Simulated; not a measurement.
**LaF3 after a short run at 300 K: unfolded bands**

How much of the parent's band structure survives atomic motion in LaF3 after a short run at 300 K? Spin–orbit coupling is left out of the bands unless a step names it.

Calculated with an electronic-structure code; DFT, LDA+U, plane-wave PAW, default files, scalar-relativistic.

## (1) Set-up

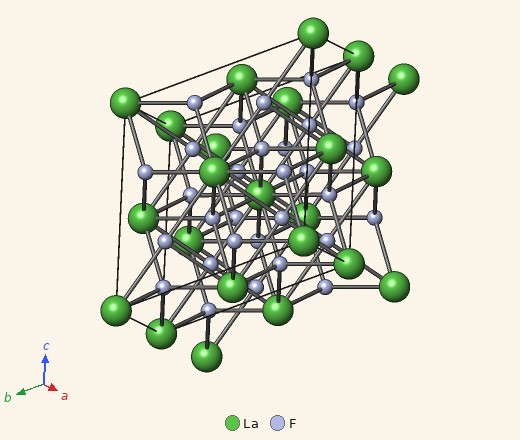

Start, viewed from a free direction; lanthanum green, fluorine light blue. 2×1×1 cells are drawn. Some periodic images of atoms are drawn too.

## (2) Dynamics at 300 K

A short run with the thermostat set to 300 K, starting from rest and too brief to equilibrate, gives one displaced snapshot.

input.yaml reads:

```yaml
crystal:
  lattice:
    - [1.8845, 1.8845, 3.288]
    - [-5.6535, 1.8845, 3.288]
    - [1.8845, -5.6535, 3.288]
  atoms:
    - { symbol: La, position: [0.0, 0.5, 0.5] }
    - { symbol: La, position: [0.0, 0.0, 0.0] }
    - { symbol: La, position: [0.5, 0.0, 0.5] }
    - { symbol: La, position: [0.5, 0.5, 0.0] }
    - { symbol: F, position: [0.5, 0.75, 0.75] }
    - { symbol: F, position: [0.5, 0.25, 0.25] }
    - { symbol: F, position: [0.0, 0.25, 0.75] }
    - { symbol: F, position: [0.0, 0.75, 0.25] }
    - { symbol: F, position: [0.5, 0.625, 0.375] }
    - { symbol: F, position: [0.5, 0.125, 0.875] }
    - { symbol: F, position: [0.0, 0.125, 0.375] }
    - { symbol: F, position: [0.0, 0.625, 0.875] }
    - { symbol: F, position: [0.5, 0.375, 0.625] }
    - { symbol: F, position: [0.5, 0.875, 0.125] }
    - { symbol: F, position: [0.0, 0.875, 0.625] }
    - { symbol: F, position: [0.0, 0.375, 0.125] }
kpoints:
  mp_grid: { grid: [4, 2, 2] }
scf:
  occupations: { method: fermi_dirac, width: 0.02 }
  n_extra_bands: 13
hamiltonian:
  xc: lda
  pseudopotentials: { kind: paw }
  hubbard: [{ species: La, l: f, u_eff: 6 }]
output:
  forces: true
md:
  timestep: 2.0
  n_steps: 60
  ensemble: nvt_langevin
  temperature: 300
  seed: 15
```

Run with:

```console
dft run input.yaml --threads 4 --pin off --max-ram 12288MiB --backend cpu --events-out ev --progress --plain --runs-dir out
```

Numbers of over 12 decimals in the logs are rounded to 6 here.

The log of the run:

```text
Warning: md: disabling space-group detection — thermal motion breaks the input geometry's symmetry, so no spatial operation reduces the k-mesh or symmetrises the density; time reversal is kept, so that k and −k are solved as one point where they differ and the mesh holds both, and exact exchange and, on two spinor components, a DFT+U term hold to it where the run has them: on two components no moment then forms, and  [...]
La: projections on atomic orbitals take those of the free atom [Kr 4d10] 4f0 5s2 5p6 5d1 6s2, of charge +0.00 (hamiltonian.pseudopotentials.projection_atoms); the dataset's partial waves leave at most 1.9e-5 of an orbital's norm unspanned inside its sphere
F: projections on atomic orbitals take those of the free atom [He] 2s2 2p5, of charge +0.00 (hamiltonian.pseudopotentials.projection_atoms); the dataset's partial waves leave at most 1.6e-8 of an orbital's norm unspanned inside its sphere
scf.n_extra_bands = 13 over 64 filled bands (N_el = 128.0): the run solves 77 bands
Engine: dft, x86_64-unknown-linux-gnu
Pseudopotentials: kind: paw
Pseudopotential: La, paw, valence charge 11, recommended cutoff 420 eV (normal), La.paw
Pseudopotential: F, paw, valence charge 7, recommended cutoff 420 eV (normal), F.paw
Functional definition: SPW92
  exchange = slater_x
  correlation = pw_c
Crystal: 16 atoms, lattice volume = 186.829 Å³
Basis set: ecut = 420 eV, 3647 PW (Γ)
Bands: 77, of which v1, the nominal top of the filled ones, is band 64 counted from 1 (63 counted from 0)
Symmetry: 1 space group operations
k-points: 12 of 16 (time reversal used)
Non-local potential: La, projectors of the file, l = 0: 3, l = 1: 2, l = 2: 2, l = 3: 3
Non-local potential: F, projectors of the file, l = 0: 2, l = 1: 2, l = 2: 1
PAW form: soft (Blöchl's): semilocal exchange-correlation on the pseudo side does not see the compensation charge
PAW frozen core: La, regenerated for the run's functional, and the local potential with it (the file was generated under x = pbe(κ = 0.804, μ = 0.219515), c = pbe(β = 0.066725))
PAW frozen core: F, regenerated for the run's functional, and the local potential with it (the file was generated under x = pbe(κ = 0.804, μ = 0.219515), c = pbe(β = 0.066725))
PAW one-centre angular grid: La, 590 points (default); XC on 64 Gauss nodes
PAW one-centre angular grid: F, 110 points (default); XC on 64 Gauss nodes
Initial density: superposition of atomic densities (chi_scale 0.1, normalization cell, long waves of neutral atoms under a Hubbard term (reshape's long-wave potential 0.00 eV rms, cloud 2.64 Å wide))
Initial wavefunctions: pseudopotential atomic-orbital guess
Functional: x = slater, c = lda
SCF iter   1: F=—  HF=-33866.158907 eV  |F-HF|=—  |Δ(HF+E_count)|=         —  Δρ=1.24e-1  dr2=2.44e1  ethr=3.10e-3  ⟨swp⟩=6.7  Hψ=3908  notcnv=0
preconditioner: auto → Resta (q_TF=auto, 2.562 Å⁻¹)  ε∞=6.5  [insulator: Δε(μ)=2.915 eV  Ē_g=12.646 eV  σ=0.020 eV  W_gap=1.00  n_scr=56 (ndim 8)  ℏωp=29.8 eV  f_vac=0.000  D(μ)=0.00/eV (n_scr^D=0)  ε∞_Penn≈6.5]
SCF iter   2: F=—  HF=-33860.367677 eV  |F-HF|=—  |Δ(HF+E_count)|=    5.79e0  Δρ=3.39e-2  dr2=1.69e0  ethr=3.10e-3  ⟨swp⟩=5.8  Hψ=3150  notcnv=0  defer=66
SCF iter   3: F=—  HF=-33860.072868 eV  |F-HF|=—  |Δ(HF+E_count)|=   2.95e-1  Δρ=1.51e-2  dr2=6.13e-1  ethr=1.32e-3  ⟨swp⟩=5.6  Hψ=1825  notcnv=0  defer=91
SCF iter   4: F=—  HF=-33859.900578 eV  |F-HF|=—  |Δ(HF+E_count)|=   1.72e-1  Δρ=6.44e-3  dr2=1.01e-1  ethr=4.79e-4  ⟨swp⟩=6.2  Hψ=1706  notcnv=0  defer=101
SCF iter   5: F=—  HF=-33859.868481 eV  |F-HF|=—  |Δ(HF+E_count)|=   3.21e-2  Δρ=2.32e-3  dr2=1.06e-2  ethr=7.85e-5  ⟨swp⟩=6.4  Hψ=2133  notcnv=0  defer=96
SCF iter   6: F=—  HF=-33859.865029 eV  |F-HF|=—  |Δ(HF+E_count)|=   3.45e-3  Δρ=3.99e-4  dr2=2.66e-4  ethr=8.30e-6  ⟨swp⟩=4.1  Hψ=1676  notcnv=0  defer=96
SCF iter   7: F=—  HF=-33859.865010 eV  |F-HF|=—  |Δ(HF+E_count)|=   1.85e-5  Δρ=5.58e-5  dr2=6.86e-6  ethr=2.08e-7  ⟨swp⟩=2.2  Hψ=1553  notcnv=0  defer=96
SCF iter   8: F=—  HF=-33859.865014 eV  |F-HF|=—  |Δ(HF+E_count)|=   3.47e-6  Δρ=2.26e-5  dr2=6.71e-7  ethr=5.36e-9  ⟨swp⟩=2.0  Hψ=1665  notcnv=0  defer=96
SCF iter   9: F=—  HF=-33859.865013 eV  |F-HF|=—  |Δ(HF+E_count)|=   5.56e-8  Δρ=1.80e-5  dr2=3.43e-7  ethr=7.81e-11  ⟨swp⟩=6.0  Hψ=3834  notcnv=0
SCF iter  10: F=-33859.865013 eV  HF=-33859.865013 eV  |F-HF|=2.54e-9  |Δ(HF+E_count)|=   9.28e-8  Δρ=2.58e-6  dr2=8.13e-9  ethr=7.81e-11  ⟨swp⟩=4.0  Hψ=3902  notcnv=0
SCF 1 converged in 10 iterations: F = -33859.865013 eV  dr2 = 8.13e-9
  greatest PAW one-centre occupation: 0.976 electrons in one spin orbital (limit 2), on the La atom at site 2 (counted from 0), in its partial waves of l = 0
md step     0: t =     0.00 fs  T =     0.0 K  F+E_penalty+E_count = -33859.86501339 eV  E_kin = 0.000000 eV  (10 SCF iters)
Initial density: handed on by an earlier stage of this run
Initial wavefunctions: those handed on with the density
iter 1 solved again at ethr=1.35e-8 eV; its pass at ethr=3.10e-3 eV (dr2=1.73e-5 eV) is discarded
SCF iter   1: F=—  HF=-33859.864981 eV  |F-HF|=—  |Δ(HF+E_count)|=         —  Δρ=1.25e-4  dr2=1.18e-5  ethr=1.35e-8  ⟨swp⟩=5.7  Hψ=5701  notcnv=0  defer=19
preconditioner: auto → Resta (q_TF=auto, 2.562 Å⁻¹)  ε∞=4.3  [insulator: Δε(μ)=5.297 eV  Ē_g=16.841 eV  σ=0.020 eV  W_gap=1.00  n_scr=56 (ndim 8)  ℏωp=30.7 eV  f_vac=0.000  D(μ)=0.00/eV (n_scr^D=0)  ε∞_Penn≈4.3]
SCF iter   2: F=—  HF=-33859.864977 eV  |F-HF|=—  |Δ(HF+E_count)|=   3.61e-6  Δρ=6.12e-5  dr2=2.72e-6  ethr=9.21e-9  ⟨swp⟩=2.2  Hψ=1666  notcnv=0
SCF iter   3: F=—  HF=-33859.864977 eV  |F-HF|=—  |Δ(HF+E_count)|=   6.02e-7  Δρ=1.37e-5  dr2=2.03e-7  ethr=2.13e-9  ⟨swp⟩=2.0  Hψ=1500  notcnv=0
SCF iter   4: F=-33859.864977 eV  HF=-33859.864977 eV  |F-HF|=9.30e-9  |Δ(HF+E_count)|=   4.34e-8  Δρ=4.16e-6  dr2=1.92e-8  ethr=7.81e-11  ⟨swp⟩=5.0  Hψ=3378  notcnv=0
SCF 2 converged in 4 iterations: F = -33859.864977 eV  dr2 = 1.92e-8
  greatest PAW one-centre occupation: 0.976 electrons in one spin orbital (limit 2), on the La atom at site 3 (counted from 0), in its partial waves of l = 0
md step     1: t =     2.00 fs  T =     7.1 K  F+E_penalty+E_count = -33859.86497683 eV  E_kin = 0.014733 eV  (4 SCF iters)
iter 1 solved again at ethr=6.50e-8 eV; its pass at ethr=3.10e-3 eV (dr2=8.31e-5 eV) is discarded
SCF iter   1: F=—  HF=-33859.864703 eV  |F-HF|=—  |Δ(HF+E_count)|=         —  Δρ=2.56e-4  dr2=5.11e-5  ethr=6.50e-8  ⟨swp⟩=5.1  Hψ=4199  notcnv=0  defer=22
SCF iter   2: F=—  HF=-33859.864691 eV  |F-HF|=—  |Δ(HF+E_count)|=   1.21e-5  Δρ=1.26e-4  dr2=1.21e-5  ethr=3.99e-8  ⟨swp⟩=2.6  Hψ=1472  notcnv=0  defer=3
[...]
md step    16: t =    32.00 fs  T =   105.9 K  F+E_penalty+E_count = -33859.76377560 eV  E_kin = 0.218994 eV  (4 SCF iters)
md step    17: t =    34.00 fs  T =   110.4 K  F+E_penalty+E_count = -33859.75337313 eV  E_kin = 0.228248 eV  (4 SCF iters)
md step    18: t =    36.00 fs  T =   109.3 K  F+E_penalty+E_count = -33859.74195441 eV  E_kin = 0.225955 eV  (4 SCF iters)
md step    19: t =    38.00 fs  T =   101.9 K  F+E_penalty+E_count = -33859.72980000 eV  E_kin = 0.210671 eV  (4 SCF iters)
md step    20: t =    40.00 fs  T =   100.1 K  F+E_penalty+E_count = -33859.71975783 eV  E_kin = 0.207120 eV  (5 SCF iters)
md step    21: t =    42.00 fs  T =   101.9 K  F+E_penalty+E_count = -33859.71113491 eV  E_kin = 0.210752 eV  (4 SCF iters)
md step    22: t =    44.00 fs  T =   117.2 K  F+E_penalty+E_count = -33859.70249550 eV  E_kin = 0.242444 eV  (4 SCF iters)
md step    23: t =    46.00 fs  T =   123.9 K  F+E_penalty+E_count = -33859.69439221 eV  E_kin = 0.256195 eV  (4 SCF iters)
md step    24: t =    48.00 fs  T =   136.9 K  F+E_penalty+E_count = -33859.68522609 eV  E_kin = 0.283158 eV  (4 SCF iters)
md step    25: t =    50.00 fs  T =   140.5 K  F+E_penalty+E_count = -33859.67334411 eV  E_kin = 0.290507 eV  (4 SCF iters)
md step    26: t =    52.00 fs  T =   139.6 K  F+E_penalty+E_count = -33859.65880979 eV  E_kin = 0.288711 eV  (4 SCF iters)
md step    27: t =    54.00 fs  T =   141.1 K  F+E_penalty+E_count = -33859.64207521 eV  E_kin = 0.291889 eV  (4 SCF iters)
md step    28: t =    56.00 fs  T =   132.3 K  F+E_penalty+E_count = -33859.62447251 eV  E_kin = 0.273527 eV  (4 SCF iters)
md step    29: t =    58.00 fs  T =   129.6 K  F+E_penalty+E_count = -33859.60921716 eV  E_kin = 0.267980 eV  (4 SCF iters)
md step    30: t =    60.00 fs  T =   142.8 K  F+E_penalty+E_count = -33859.59713484 eV  E_kin = 0.295390 eV  (6 SCF iters)
md step    31: t =    62.00 fs  T =   157.4 K  F+E_penalty+E_count = -33859.58700334 eV  E_kin = 0.325617 eV  (4 SCF iters)
md step    32: t =    64.00 fs  T =   159.2 K  F+E_penalty+E_count = -33859.57843148 eV  E_kin = 0.329316 eV  (4 SCF iters)
md step    33: t =    66.00 fs  T =   177.7 K  F+E_penalty+E_count = -33859.57049837 eV  E_kin = 0.367482 eV  (4 SCF iters)
md step    34: t =    68.00 fs  T =   173.8 K  F+E_penalty+E_count = -33859.56605335 eV  E_kin = 0.359510 eV  (4 SCF iters)
md step    35: t =    70.00 fs  T =   170.8 K  F+E_penalty+E_count = -33859.56503442 eV  E_kin = 0.353187 eV  (4 SCF iters)
md step    36: t =    72.00 fs  T =   168.8 K  F+E_penalty+E_count = -33859.56581812 eV  E_kin = 0.349120 eV  (4 SCF iters)
md step    37: t =    74.00 fs  T =   155.0 K  F+E_penalty+E_count = -33859.56789902 eV  E_kin = 0.320595 eV  (4 SCF iters)
md step    38: t =    76.00 fs  T =   159.4 K  F+E_penalty+E_count = -33859.57220342 eV  E_kin = 0.329729 eV  (4 SCF iters)
md step    39: t =    78.00 fs  T =   164.5 K  F+E_penalty+E_count = -33859.57770072 eV  E_kin = 0.340274 eV  (4 SCF iters)
[...]
md step    49: t =    98.00 fs  T =   158.0 K  F+E_penalty+E_count = -33859.46111290 eV  E_kin = 0.326715 eV  (4 SCF iters)
md step    50: t =   100.00 fs  T =   148.8 K  F+E_penalty+E_count = -33859.43964725 eV  E_kin = 0.307747 eV  (6 SCF iters)
md step    51: t =   102.00 fs  T =   139.2 K  F+E_penalty+E_count = -33859.42615038 eV  E_kin = 0.287879 eV  (4 SCF iters)
md step    52: t =   104.00 fs  T =   132.7 K  F+E_penalty+E_count = -33859.42045585 eV  E_kin = 0.274507 eV  (4 SCF iters)
md step    53: t =   106.00 fs  T =   137.8 K  F+E_penalty+E_count = -33859.42267581 eV  E_kin = 0.284980 eV  (4 SCF iters)
md step    54: t =   108.00 fs  T =   154.4 K  F+E_penalty+E_count = -33859.43299991 eV  E_kin = 0.319400 eV  (4 SCF iters)
md step    55: t =   110.00 fs  T =   163.1 K  F+E_penalty+E_count = -33859.44662300 eV  E_kin = 0.337357 eV  (4 SCF iters)
md step    56: t =   112.00 fs  T =   173.1 K  F+E_penalty+E_count = -33859.45957337 eV  E_kin = 0.357969 eV  (4 SCF iters)
md step    57: t =   114.00 fs  T =   183.5 K  F+E_penalty+E_count = -33859.47192367 eV  E_kin = 0.379550 eV  (4 SCF iters)
md step    58: t =   116.00 fs  T =   192.6 K  F+E_penalty+E_count = -33859.48105761 eV  E_kin = 0.398368 eV  (4 SCF iters)
md step    59: t =   118.00 fs  T =   222.1 K  F+E_penalty+E_count = -33859.48853551 eV  E_kin = 0.459413 eV  (4 SCF iters)
iter 1 solved again at ethr=1.20e-6 eV; its pass at ethr=3.10e-3 eV (dr2=1.54e-3 eV) is discarded
SCF iter   1: F=—  HF=-33859.496114 eV  |F-HF|=—  |Δ(HF+E_count)|=         —  Δρ=1.43e-3  dr2=1.48e-3  ethr=1.20e-6  ⟨swp⟩=8.3  Hψ=7176  notcnv=0  defer=7
preconditioner: auto → Resta (q_TF=auto, 2.562 Å⁻¹)  ε∞=4.3  [insulator: Δε(μ)=5.192 eV  Ē_g=16.798 eV  σ=0.020 eV  W_gap=1.00  n_scr=56 (ndim 8)  ℏωp=30.7 eV  f_vac=0.000  D(μ)=0.00/eV (n_scr^D=0)  ε∞_Penn≈4.3]
SCF iter   2: F=—  HF=-33859.495728 eV  |F-HF|=—  |Δ(HF+E_count)|=   3.86e-4  Δρ=7.01e-4  dr2=3.64e-4  ethr=1.16e-6  ⟨swp⟩=5.4  Hψ=1880  notcnv=0  defer=11
SCF iter   3: F=—  HF=-33859.495634 eV  |F-HF|=—  |Δ(HF+E_count)|=   9.42e-5  Δρ=1.54e-4  dr2=2.63e-5  ethr=2.85e-7  ⟨swp⟩=4.8  Hψ=1857  notcnv=0  defer=11
SCF iter   4: F=—  HF=-33859.495627 eV  |F-HF|=—  |Δ(HF+E_count)|=   7.16e-6  Δρ=5.62e-5  dr2=3.69e-6  ethr=2.06e-8  ⟨swp⟩=2.0  Hψ=1653  notcnv=0  defer=11
SCF iter   5: F=—  HF=-33859.495626 eV  |F-HF|=—  |Δ(HF+E_count)|=   9.48e-7  Δρ=1.37e-5  dr2=2.80e-7  ethr=2.88e-9  ⟨swp⟩=2.0  Hψ=1612  notcnv=0  defer=11
SCF iter   6: F=-33859.495626 eV  HF=-33859.495626 eV  |F-HF|=7.24e-8  |Δ(HF+E_count)|=   6.10e-8  Δρ=8.47e-6  dr2=8.23e-8  ethr=7.81e-11  ⟨swp⟩=5.0  Hψ=3420  notcnv=0
SCF 61 converged in 6 iterations: F = -33859.495626 eV  dr2 = 8.23e-8
md step    60: t =   120.00 fs  T =   243.2 K  F+E_penalty+E_count = -33859.49562586 eV  E_kin = 0.503069 eV  (6 SCF iters)
SCF converged after 6 iterations
Free energy (F): -33859.495626 eV
Harris-Foulkes:  -33859.495626 eV  (|F-HF|=7.24e-8)
Internal energy: -33859.495626 eV  (E = F + TS)
E sigma→0 (E₀):  -33859.495626 eV
Fermi energy:    11.485376 eV
--- Per-component energies (eV) ---
  E_band       = -59.193132
  E_kinetic    = 3244.175268
  E_local      = -6464.868004  (includes V_loc(G=0)·N_el)
  E_nonlocal   = 1301.531431
  E_hartree    = 2372.937794
  E_xc         = -1500.254385
  E_vxc        = -1815.293299  (∫ρ·V_xc dr)
  E_hubbard    = 1.619976  (on-site DFT+U / exact-exchange correction)
  E_vhub       = 1.600101  (the Hubbard potential's part of the band-sum identity)
  E_paw        = -23223.964850  (= ΣΔE_a)
  E_vpaw       = -1072.243708  (= ΣTr[D̂ρ^β])
  E_aug_tail   = 0.024316  (compensation charges beyond the density's cutoff)
  E_ewald      = -9593.347059
  E_core_change = 2.649886  (= ΣΔE_core)
  E_smearing   = -0.000000  (= −TS)
  E_closure    = -0.000000  (closes the sum)
  Σ components = -33859.495626   (vs F -33859.495626, Δ=0.00e0)
--- Forces (eV/Å), atoms counted from 1 ---
  atom   1  La    -0.68799112     0.12260162     0.23063090
  atom   2  La     0.12488239     1.34285197     0.16775597
  atom   3  La     0.49688161    -0.63164494     0.49632028
  atom   4  La     0.06317199     0.14192297     0.03939992
  atom   5  F      0.29222719     0.08140269     0.30977999
  atom   6  F      0.26459657     0.30241374     0.14316936
  atom   7  F     -0.27259371     0.01747768     0.18497583
  atom   8  F     -0.15096851     0.28641250     0.04628544
  atom   9  F     -0.39216479     0.21599638     0.02699002
  atom  10  F      0.13037982    -0.32864036     0.18486871
  atom  11  F     -0.31965588     0.13303932    -0.68365524
  atom  12  F     -0.75748987    -0.10240862     0.04763744
  atom  13  F      0.54471994    -0.08939522    -0.33059949
  atom  14  F      0.04547696    -0.15044745    -0.17695919
  atom  15  F      0.25115314    -0.71544618    -0.57631777
  atom  16  F      0.36736572    -0.62618576    -0.11024360
  max |Σ_I F_I| component: 4.97e-5 eV/Å
Occupation matrices written to <dir>
--- MD trajectory: 60 steps, t = 0.0 → 120.0 fs ---
  final state: T = 243.2 K   F+E_penalty+E_count = -33859.49562586 eV   E_kin = 0.503069 eV
```

Wall time 1.8 min (4 threads of AMD EPYC 9R14 (Zen 4), shared host); peak memory 0.85 GiB.

The column dr2 measures how far the density is from self-consistency, as an energy; F and HF (Harris–Foulkes) agree once it is small.

Rows from the run:

```csv
time (fs),T (K),potential (meV/atom)
0.0,0,0.0
8.0,31,0.2
16.0,43,1.3
24.0,73,3.8
32.0,106,6.3
40.0,100,9.1
48.0,137,11.2
56.0,132,15.0
64.0,159,17.9
72.0,169,18.7
80.0,176,17.7
88.0,175,18.3
96.0,176,23.7
104.0,133,27.8
112.0,173,25.3
120.0,243,23.1
```

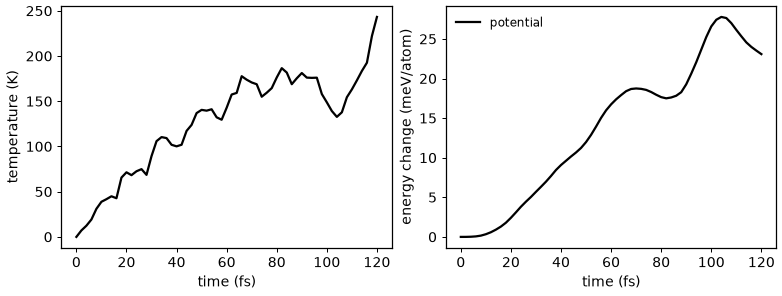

Temperature and energies against time.

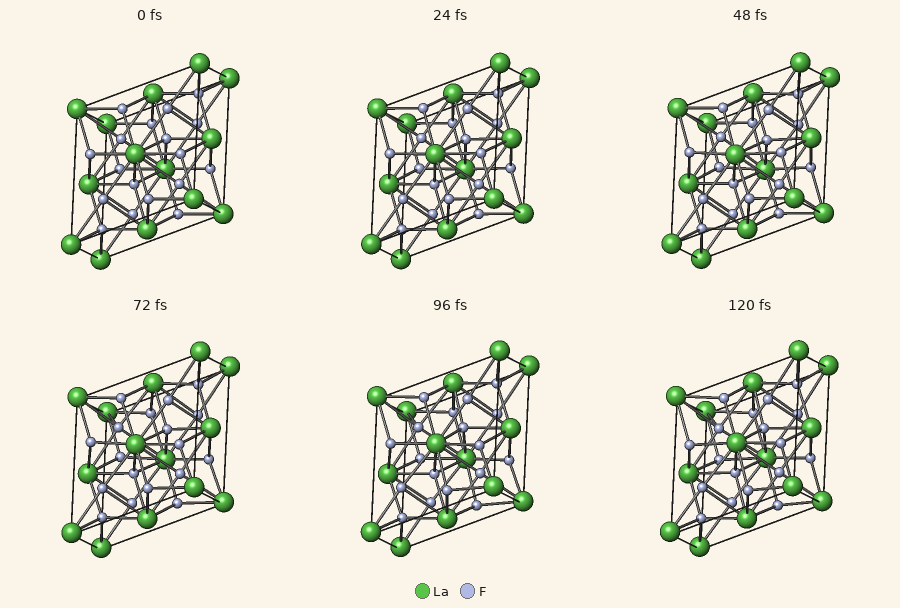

6 frames of the run.

Mean square displacement at the end: La 0.0078 Å², F 0.011 Å².

Positions (Å) and forces (eV/Å) at 120.0 fs:

```xyz
16
Lattice="1.885 1.885 3.288 -5.654 1.885 3.288 1.885 -5.654 3.288" Properties=species:S:1:pos:R:3:forces:R:3 pbc="T T T"
La   -1.811   -1.923    3.321   -0.688    0.123    0.231
La   -0.040   -0.168   -0.068    0.125    1.343    0.168
La    1.890   -1.915    3.326    0.497   -0.632    0.496
La   -1.883    1.855    3.342    0.063    0.142    0.039
F    -1.966   -1.898    6.684    0.292    0.081    0.310
F     0.019   -0.069    3.330    0.265    0.302    0.143
F     0.014   -3.731    3.294   -0.273    0.017    0.185
F    -3.804   -0.103    3.273   -0.151    0.286    0.046
F    -1.818   -0.059    4.934   -0.392    0.216    0.027
F     1.822   -3.752    4.982    0.130   -0.329    0.185
F     0.032   -1.890    1.743   -0.320    0.133   -0.684
F    -1.796   -3.775    4.973   -0.757   -0.102    0.048
F    -0.094   -1.897    5.069    0.545   -0.089   -0.331
F    -3.804    1.822    4.923    0.045   -0.150   -0.177
F    -3.785   -1.816    5.058    0.251   -0.715   -0.576
F    -1.904    0.067    1.672    0.367   -0.626   -0.110
```

This step gave:

```yaml
free_energy: -33859.4956 eV
fermi_energy: 11.49 eV
gap_by_band_count: 5.189 eV
symmetry_operations: 1
```

[end of part 1 of 3]

[Logs are printed without paths, hosts, clocks, repeated set-up lines and the standing remarks that a program may print on its own settings, such as how far it seeks lower states.]

[Hosts, paths, dates, database ids (printed as entryN), source tags and the programs' standing remarks are cut or masked in the printed files.]

[Maps of the electrostatic potential energy from the program leave out the sawtooth potential of an applied field or a dipole correction, so their vacuum need not be flat; work functions include it.]
